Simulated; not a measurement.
# Charge states of H_i in CaLa₂S₄

An H interstitial, placed behind an S atom, on its antibonding side (H_i) in CaLa₂S₄ (I4̄2d), in a supercell of 56 atoms, by r²SCAN, at geometries from PBEsol. Formation energies are given with chemical potentials of the pure elements. The solid line is the lowest formation energy, dotted lines continue each charge state, and the slope is the charge.

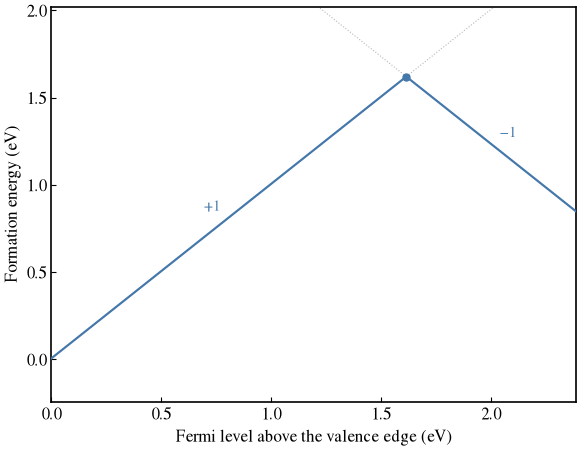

From the valence edge to the conduction edge the lowest charge state goes +1 → −1. The transition level is ε(+1/−1) = 1.62 eV above the valence edge. 0 is never the lowest state: the defect goes from +1 straight to −1, which is called negative-U behaviour.

Charge states from +1 to −1 were run. Only this site was run; in some charge states another one may be lower. Charged states carry corrections for the periodic images and the potential's zero, of up to 0.11 eV. The gap is 2.39 eV in r²SCAN, as a rule still less than the measured one. The chemical potential of H is that of the pure element; where a compound with the host's elements holds it more firmly, the true limit is lower, which raises all these energies alike and leaves the levels alone. The host's structure is taken as given; whether CaLa₂S₄ has it at room conditions isn't tested.

Values given without a source come from calculations.

Wall times in the study that this comes from, which may hold more runs than are used here, all on 4 threads of Arm Neoverse V1, shared host:

| run | level | formula | atoms | charge | k-mesh | cutoff | wall time |
| --- | --- | --- | --- | --- | --- | --- | --- |
| SCF | r2SCAN | Ca8La16HS32 | 57 | -1 | 1×1×1 | 500 eV | 64 s |
| SCF and fields at the nuclei | r2SCAN, spin-polarised | Ca8La16HS32 | 57 | 0 | 1×1×1 | 500 eV | 3.8 min |
| SCF | r2SCAN | Ca8La16HS32 | 57 | +1 | 1×1×1 | 500 eV | 64 s |
| SCF | r2SCAN | CaLa2S4 | 56 | 0 | 1×1×1 | 500 eV | 1.7 min |
| SCF and bands | r2SCAN | CaLa2S4 | 14 | 0 | 5×5×5 | 500 eV | 4.3 min |
| place-levels (post-processing) | r2SCAN | Ca8La16HS32 | 57 | 0 | – | – | 0.23 s |

Each time is that of one step. Some steps read the files of earlier runs, which need not all be listed here.
